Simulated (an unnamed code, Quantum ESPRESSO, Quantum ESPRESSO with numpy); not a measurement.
# Quantum ESPRESSO and the unnamed code on the carriers of AlP, part 2 of 4

How far can the band-edge numbers of AlP be trusted? Compute them twice, with different programs.

Quantum ESPRESSO 7.5 and the unnamed code; DFT LDA, scalar-relativistic, plane waves, GBRV ultrasoft pseudopotentials (the session's first sound run).

So far. Step 2 (Ground state, Quantum ESPRESSO): At this level the gap is 1.43 eV on the k-mesh of the self-consistent run, which can miss the band edges.

The database entry behind the starting cell differs from later determinations by our own check (0.1 to 0.3 % short, probably kX units), so it need not match the best structure at ambient conditions.

## Step 3: Bands over the whole zone, Quantum ESPRESSO

Transport needs the bands over the whole zone. They are solved at fixed density on 20×20×20 points, with empty bands.

nscf.in

```
&control
  verbosity = 'high'
   calculation = 'nscf'
   prefix = 'x'
   outdir = './tmp'
   pseudo_dir = './pseudo'
/
&system
  nbnd = 12
   ibrav = 0
   nat = 2
   ntyp = 2
   ecutwfc = 40.0
   ecutrho = 240.0
   occupations = 'fixed'
/
&electrons
  diago_full_acc = .true.
  diago_thr_init = 1.0d-9
   conv_thr = 1.0d-12
   mixing_beta = 0.7
   electron_maxstep = 100
/
ATOMIC_SPECIES
 Al     26.9815  Al.upf
 P      30.9738  P.upf
CELL_PARAMETERS angstrom
     0.000000000    2.725500000    2.725500000
     2.725500000    0.000000000    2.725500000
     2.725500000    2.725500000    0.000000000
ATOMIC_POSITIONS crystal
 Al     0.000000000   0.000000000   0.000000000
 P      0.250000000   0.250000000   0.250000000
K_POINTS automatic
 20 20 20 0 0 0
```

On the command line:

```console
$ OMP_NUM_THREADS=1 mpirun -n 4 pw.x -nk 4 -in nscf.in > nscf.out
```

Output:

```text
[banner, memory and clock lines left out]
Program PWSCF v.7.5

     Atomic positions and unit cell read from directory:
     ./tmp/x.save/

     Message from routine setup:
     using ibrav=0 with symmetry is DISCOURAGED, use correct ibrav instead

     G-vector sticks info

     bravais-lattice index     =            0
     lattice parameter (alat)  =       7.2838  a.u.
     unit-cell volume          =     273.2531 (a.u.)^3
     number of atoms/cell      =            2
     number of atomic types    =            2
     number of electrons       =         8.00
     number of Kohn-Sham states=           12
     kinetic-energy cutoff     =      40.0000  Ry
     charge density cutoff     =     240.0000  Ry
     Exchange-correlation=  SLA  PZ   NOGX NOGC
                           (   1   1   0   0   0   0   0)

     celldm(1)=   7.283834  celldm(2)=   0.000000  celldm(3)=   0.000000
     celldm(4)=   0.000000  celldm(5)=   0.000000  celldm(6)=   0.000000

     crystal axes: (cart. coord. in units of alat)
               a(1) = (   0.000000   0.707107   0.707107 )
               a(2) = (   0.707107   0.000000   0.707107 )
               a(3) = (   0.707107   0.707107   0.000000 )

     reciprocal axes: (cart. coord. in units 2 pi/alat)
               b(1) = ( -0.707107  0.707107  0.707107 )
               b(2) = (  0.707107 -0.707107  0.707107 )
               b(3) = (  0.707107  0.707107 -0.707107 )

     PseudoPot. # 1 for Al read from file:
     ./pseudo/Al.upf
     Pseudo is Ultrasoft + core correction, Zval =  3.0
     Using radial grid of  893 points,  3 beta functions with:
                l(1) =   0
                l(2) =   1
                l(3) =   2
     Q(r) pseudized with  8 coefficients,  rinner =    0.900   0.900   0.900
                                                       0.900   0.900

     PseudoPot. # 2 for P  read from file:
     ./pseudo/P.upf
     Pseudo is Ultrasoft + core correction, Zval =  5.0
     Using radial grid of  903 points,  6 beta functions with:
                l(1) =   0
                l(2) =   0
                l(3) =   1
                l(4) =   1
                l(5) =   2
                l(6) =   2
     Q(r) pseudized with  8 coefficients,  rinner =    1.300   1.300   1.300
                                                       1.300   1.300

     atomic species   valence    mass     pseudopotential
     Al                3.00    26.98150     Al( 1.00)
     P                 5.00    30.97380     P ( 1.00)

     24 Sym. Ops. (no inversion) found

   Cartesian axes

     site n.     atom                  positions (alat units)
         1        Al     tau(   1) = (   0.0000000   0.0000000   0.0000000  )
         2        P      tau(   2) = (   0.3535534   0.3535534   0.3535534  )

   Crystallographic axes

     site n.     atom                  positions (cryst. coord.)
         1        Al     tau(   1) = (  0.0000000  0.0000000  0.0000000  )
         2        P      tau(   2) = (  0.2500000  0.2500000  0.2500000  )

     number of k points=   256
                       cart. coord. in units 2pi/alat
        k(    1) = (   0.0000000   0.0000000   0.0000000), wk =   0.0002500
        k(    2) = (   0.0353553   0.0353553  -0.0353553), wk =   0.0020000
        k(    3) = (   0.0707107   0.0707107  -0.0707107), wk =   0.0020000
        k(    4) = (   0.1060660   0.1060660  -0.1060660), wk =   0.0020000
        k(    5) = (   0.1414214   0.1414214  -0.1414214), wk =   0.0020000
        k(    6) = (   0.1767767   0.1767767  -0.1767767), wk =   0.0020000
        [...]

                       cryst. coord.
        k(    1) = (   0.0000000   0.0000000   0.0000000), wk =   0.0002500
        k(    2) = (  -0.0000000  -0.0000000   0.0500000), wk =   0.0020000
        k(    3) = (  -0.0000000  -0.0000000   0.1000000), wk =   0.0020000
        k(    4) = (   0.0000000   0.0000000   0.1500000), wk =   0.0020000
        k(    5) = (  -0.0000000  -0.0000000   0.2000000), wk =   0.0020000
        k(    6) = (   0.0000000   0.0000000   0.2500000), wk =   0.0020000
        [...]

     Dense  grid:    17153 G-vectors     FFT dimensions: (  36,  36,  36)

     Smooth grid:     9377 G-vectors     FFT dimensions: (  30,  30,  30)

     The potential is recalculated from file :
     ./tmp/x.save/charge-density

     Starting wfcs are    8 randomized atomic wfcs +    4 random wfcs

     Band Structure Calculation
     Davidson diagonalization with overlap

     Computing kpt #:     1  of    64 on this pool

     Computing kpt #:     2  of    64 on this pool

     Computing kpt #:     3  of    64 on this pool

     Computing kpt #:     4  of    64 on this pool

     Computing kpt #:     5  of    64 on this pool

     Computing kpt #:     6  of    64 on this pool

     Computing kpt #:     7  of    64 on this pool

     Computing kpt #:     8  of    64 on this pool

     Computing kpt #:     9  of    64 on this pool

     Computing kpt #:    10  of    64 on this pool

     Computing kpt #:    11  of    64 on this pool

     Computing kpt #:    12  of    64 on this pool

     Computing kpt #:    13  of    64 on this pool

     Computing kpt #:    14  of    64 on this pool

     Computing kpt #:    15  of    64 on this pool

     Computing kpt #:    16  of    64 on this pool

[...]
Computing kpt #:    57  of    64 on this pool

     Computing kpt #:    58  of    64 on this pool

     Computing kpt #:    59  of    64 on this pool

     Computing kpt #:    60  of    64 on this pool

     Computing kpt #:    61  of    64 on this pool

     Computing kpt #:    62  of    64 on this pool

     Computing kpt #:    63  of    64 on this pool

     Computing kpt #:    64  of    64 on this pool

     ethr =  1.00E-09,  avg # of iterations = 64.5

     End of band structure calculation

          k = 0.0000 0.0000 0.0000 (  1211 PWs)   bands (ev):

    -6.6916   4.8770   4.8770   4.8770   7.9882   9.3297   9.3297   9.3297
    13.6773  13.6773  14.7844  16.9762

          k = 0.0354 0.0354-0.0354 (  1209 PWs)   bands (ev):

    -6.6633   4.6146   4.8499   4.8499   8.1647   9.3577   9.3825   9.3825
    13.5598  13.5598  14.9258  16.8345

          k = 0.0707 0.0707-0.0707 (  1191 PWs)   bands (ev):

    -6.5793   3.9928   4.7749   4.7749   8.4040   9.5247   9.5247   9.5864
    13.3008  13.3008  15.2867  16.5462

          k = 0.1061 0.1061-0.1061 (  1173 PWs)   bands (ev):

    -6.4417   3.2274   4.6671   4.6671   8.3887   9.7094   9.7094  10.1608
    13.0629  13.0629  15.5099  16.5694

     [... levels at further points cut ...]
          k =-0.7071 0.3536 0.0000 (  1176 PWs)   bands (ev):

    -4.2480  -0.1234   1.6305   1.9836   9.1053  10.7017  10.8852  11.1271
    15.9821  16.6966  18.0324  18.9525

     highest occupied, lowest unoccupied level (ev):     4.8770    6.3113

     XML data file, pseudopotentials, collected wavefunctions
```

Numbers from this step:

```
gap on the band mesh : 1.434 eV
```

## Step 4: Effective masses, Quantum ESPRESSO

The curvature is taken from levels at small steps around each extremum, in 13 directions and at two step lengths.

bands.in, as its differences from nscf.in of step 3:

```diff
@@ -2,3 +2,3 @@
   verbosity = 'high'
-   calculation = 'nscf'
+   calculation = 'bands'
    prefix = 'x'
@@ -33,3 +33,12 @@
  P      0.250000000   0.250000000   0.250000000
-K_POINTS automatic
- 20 20 20 0 0 0
+K_POINTS crystal
+ 106
+   0.000000000 -0.500000000 -0.500000000 1
+   0.000000000 -0.482648928 -0.482648928 1
+   0.017351072 -0.500000000 -0.482648928 1
+   0.017351072 -0.482648928 -0.500000000 1
+   0.012269061 -0.487730939 -0.475461879 1
+  -0.012269061 -0.487730939 -0.500000000 1
+   0.012269061 -0.475461879 -0.487730939 1
+  -0.012269061 -0.500000000 -0.487730939 1
+      [... 98 more points cut here ...]
```

On the command line:

```console
$ OMP_NUM_THREADS=1 mpirun -n 4 pw.x -nk 4 -in bands.in > bands.out
```

Output:

```text
[banner, memory and clock lines left out]
Program PWSCF v.7.5

     Atomic positions and unit cell read from directory:
     ./tmp/x.save/

     Message from routine setup:
     using ibrav=0 with symmetry is DISCOURAGED, use correct ibrav instead

     G-vector sticks info

     bravais-lattice index     =            0
     lattice parameter (alat)  =       7.2838  a.u.
     unit-cell volume          =     273.2531 (a.u.)^3
     number of atoms/cell      =            2
     number of atomic types    =            2
     number of electrons       =         8.00
     number of Kohn-Sham states=           12
     kinetic-energy cutoff     =      40.0000  Ry
     charge density cutoff     =     240.0000  Ry
     Exchange-correlation=  SLA  PZ   NOGX NOGC
                           (   1   1   0   0   0   0   0)

     celldm(1)=   7.283834  celldm(2)=   0.000000  celldm(3)=   0.000000
     celldm(4)=   0.000000  celldm(5)=   0.000000  celldm(6)=   0.000000

     crystal axes: (cart. coord. in units of alat)
               a(1) = (   0.000000   0.707107   0.707107 )
               a(2) = (   0.707107   0.000000   0.707107 )
               a(3) = (   0.707107   0.707107   0.000000 )

     reciprocal axes: (cart. coord. in units 2 pi/alat)
               b(1) = ( -0.707107  0.707107  0.707107 )
               b(2) = (  0.707107 -0.707107  0.707107 )
               b(3) = (  0.707107  0.707107 -0.707107 )

     PseudoPot. # 1 for Al read from file:
     ./pseudo/Al.upf
     Pseudo is Ultrasoft + core correction, Zval =  3.0
     Using radial grid of  893 points,  3 beta functions with:
                l(1) =   0
                l(2) =   1
                l(3) =   2
     Q(r) pseudized with  8 coefficients,  rinner =    0.900   0.900   0.900
                                                       0.900   0.900

     PseudoPot. # 2 for P  read from file:
     ./pseudo/P.upf
     Pseudo is Ultrasoft + core correction, Zval =  5.0
     Using radial grid of  903 points,  6 beta functions with:
                l(1) =   0
                l(2) =   0
                l(3) =   1
                l(4) =   1
                l(5) =   2
                l(6) =   2
     Q(r) pseudized with  8 coefficients,  rinner =    1.300   1.300   1.300
                                                       1.300   1.300

     atomic species   valence    mass     pseudopotential
     Al                3.00    26.98150     Al( 1.00)
     P                 5.00    30.97380     P ( 1.00)

     24 Sym. Ops. (no inversion) found

   Cartesian axes

     site n.     atom                  positions (alat units)
         1        Al     tau(   1) = (   0.0000000   0.0000000   0.0000000  )
         2        P      tau(   2) = (   0.3535534   0.3535534   0.3535534  )

   Crystallographic axes

     site n.     atom                  positions (cryst. coord.)
         1        Al     tau(   1) = (  0.0000000  0.0000000  0.0000000  )
         2        P      tau(   2) = (  0.2500000  0.2500000  0.2500000  )

     number of k points=   106
                       cart. coord. in units 2pi/alat
        k(    1) = (  -0.7071068   0.0000000   0.0000000), wk =   0.0188679
        k(    2) = (  -0.6825687  -0.0000000   0.0000000), wk =   0.0188679
        k(    3) = (  -0.7071068   0.0245381  -0.0000000), wk =   0.0188679
        k(    4) = (  -0.7071068  -0.0000000   0.0245381), wk =   0.0188679
        k(    5) = (  -0.6897557   0.0173511   0.0000000), wk =   0.0188679
        k(    6) = (  -0.6897557  -0.0173511   0.0000000), wk =   0.0188679
        [...]

                       cryst. coord.
        k(    1) = (   0.0000000  -0.5000000  -0.5000000), wk =   0.0188679
        k(    2) = (   0.0000000  -0.4826489  -0.4826489), wk =   0.0188679
        k(    3) = (   0.0173511  -0.5000000  -0.4826489), wk =   0.0188679
        k(    4) = (   0.0173511  -0.4826489  -0.5000000), wk =   0.0188679
        k(    5) = (   0.0122691  -0.4877309  -0.4754619), wk =   0.0188679
        k(    6) = (  -0.0122691  -0.4877309  -0.5000000), wk =   0.0188679
        [...]

     Dense  grid:    17153 G-vectors     FFT dimensions: (  36,  36,  36)

     Smooth grid:     9377 G-vectors     FFT dimensions: (  30,  30,  30)

     The potential is recalculated from file :
     ./tmp/x.save/charge-density

     Starting wfcs are    8 randomized atomic wfcs +    4 random wfcs

     Band Structure Calculation
     Davidson diagonalization with overlap

     Computing kpt #:     1  of    27 on this pool

     Computing kpt #:     2  of    27 on this pool

     Computing kpt #:     3  of    27 on this pool

     Computing kpt #:     4  of    27 on this pool

     Computing kpt #:     5  of    27 on this pool

     Computing kpt #:     6  of    27 on this pool

     Computing kpt #:     7  of    27 on this pool

     Computing kpt #:     8  of    27 on this pool

     Computing kpt #:     9  of    27 on this pool

     Computing kpt #:    10  of    27 on this pool

     Computing kpt #:    11  of    27 on this pool

     Computing kpt #:    12  of    27 on this pool

     Computing kpt #:    13  of    27 on this pool

     Computing kpt #:    14  of    27 on this pool

     Computing kpt #:    15  of    27 on this pool

     Computing kpt #:    16  of    27 on this pool

[...]
Computing kpt #:    20  of    27 on this pool

     Computing kpt #:    21  of    27 on this pool

     Computing kpt #:    22  of    27 on this pool

     Computing kpt #:    23  of    27 on this pool

     Computing kpt #:    24  of    27 on this pool

     Computing kpt #:    25  of    27 on this pool

     Computing kpt #:    26  of    27 on this pool

     Computing kpt #:    27  of    27 on this pool

     ethr =  1.00E-09,  avg # of iterations = 64.3

     End of band structure calculation

          k =-0.7071 0.0000 0.0000 (  1162 PWs)   bands (ev):

    -4.3012  -0.5182   2.7267   2.7267   6.3113   7.1949  15.7585  15.7585
    16.6878  16.8540  16.8540  17.7010

          k =-0.6826-0.0000 0.0000 (  1162 PWs)   bands (ev):

    -4.3149  -0.4996   2.7310   2.7310   6.3190   7.2024  15.6658  15.6658
    16.6461  16.9490  16.9490  17.6390

          k =-0.7071 0.0245-0.0000 (  1162 PWs)   bands (ev):

    -4.3006  -0.5146   2.7123   2.7150   6.3364   7.2202  15.6769  15.7446
    16.4303  16.8266  17.0868  17.7759

          k =-0.7071-0.0000 0.0245 (  1162 PWs)   bands (ev):

    -4.3006  -0.5146   2.7123   2.7150   6.3364   7.2202  15.6769  15.7446
    16.4303  16.8266  17.0868  17.7759

     [... levels at further points cut ...]
          k = 0.0106-0.0106-0.0106 (  1209 PWs)   bands (ev):

    -6.6890   4.8516   4.8745   4.8745   8.0068   9.3312   9.3346   9.3346
    13.6659  13.6659  14.7975  16.9623

     XML data file, pseudopotentials, collected wavefunctions
```

Numbers from this step:

| Item | Value |
| --- | --- |
| gap | 1.434 eV |
| least direct gap at the extrema | 3.111 eV |

Principal masses from central differences at 0.008 and 0.03 1/Å; none where several bands meet, where no mass tensor could be fitted or where the gap at the point is too small for a parabola; 0.04 and 0.08 1/Å away from Γ, extrapolated to zero step, since the plane-wave count jumps with k. Band extrema:

```csv
band,point,k1,k2,k3,valleys in the zone,degeneracy,E - E_VBM (eV),direct gap there (eV),m1 (m_e),m2 (m_e),m3 (m_e),DOS mass of one valley (m_e),conductivity mass (m_e),non-parabolicity (1/eV)
conduction,X,0,-0.5,-0.5,3,1,1.434,3.584,0.242,0.242,0.793,0.36,0.315,-
valence,Γ,0,0,0,1,3,0,3.111,-,-,-,-,-,-
```

Cartesian directions of the cell. Directional masses, by row:

```csv
band,point,branch from the edge,offset from the edge (eV),m along 100 (m_e),m along 010 (m_e),m along 001 (m_e),m along 110 (m_e),m along 101 (m_e),m along 011 (m_e),m along 111 (m_e)
conduction,X,1,0,0.794,0.242,0.242,0.371,0.371,0.243,0.315
valence,Γ,1,0,0.533,0.533,0.533,6.42,6.42,6.42,1.37
valence,Γ,2,0,0.533,0.533,0.533,0.533,0.533,0.533,1.37
valence,Γ,3,0,0.193,0.193,0.193,0.145,0.145,0.145,0.134
```

The refined gap is 1.434 eV, within a few meV of the value on the ground-state mesh. The valence top is threefold here, which spin–orbit coupling would split.

## Step 5: Transport from the interpolated bands, Quantum ESPRESSO

The bands are interpolated by star functions and summed on a fine mesh. With rigid bands and one relaxation time τ, the Seebeck coefficient is free of τ and the conductivities scale with it.

This step: DFT LDA, scalar-relativistic, plane waves, GBRV ultrasoft pseudopotentials (Quantum ESPRESSO with numpy post-processing).

This step gave:

| Property | Result |
| --- | --- |
| hole density-of-states mass at 300 K | 2.27 m_e, all valleys |
| electron density-of-states mass at 300 K | 0.771 m_e, all valleys; rough where light |
| gap used | 1.434 eV |

Mean of the diagonal. The Seebeck coefficient by n-type doping:

```csv
n-type doping (cm^-3),300 K (μV/K),600 K (μV/K),900 K (μV/K)
1.0e17,-655,-747,-755
1.0e18,-457,-549,-607
3.0e18,-363,-455,-513
1.0e19,-262,-352,-410
3.0e19,-176,-261,-317
1.0e20,-98.5,-169,-221
3.0e20,-53.1,-102,-144
1.0e21,-28.5,-56.9,-84.6
```

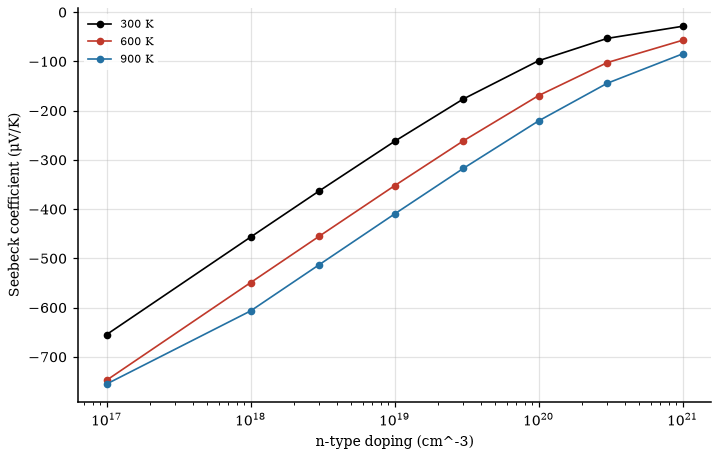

Seebeck coefficient, plotted against n-type doping.

Mean of the diagonal. Table of Seebeck coefficient by p-type doping:

```csv
p-type doping (cm^-3),300 K (μV/K),600 K (μV/K),900 K (μV/K)
1.0e17,801,882,814
1.0e18,603,683,733
3.0e18,508,589,640
1.0e19,405,485,536
3.0e19,311,391,442
1.0e20,210,289,340
3.0e20,125,200,248
1.0e21,63,116,157
```

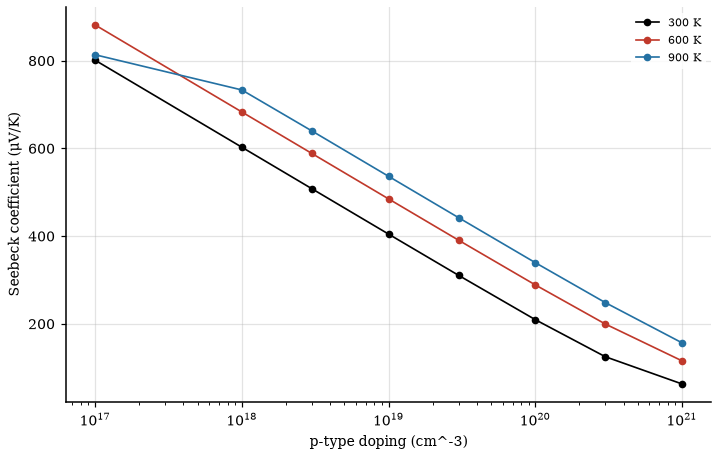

Seebeck coefficient, plotted against p-type doping.

Settings: bands on 20×20×20 points, 1607 star functions (5 a point), sums on 120×120×120; no shift of the gap.

[end of part 2 of 4]

[Launcher and loader lines and one remark on files are left out of these logs.]

[Logs are printed without paths, hosts, clocks, repeated set-up lines and the standing remarks that a program may print on its own settings, such as how far it seeks lower states.]

[Hosts, paths, dates, database ids (printed as entryN), source tags and the programs' standing remarks are cut or masked in the printed files.]
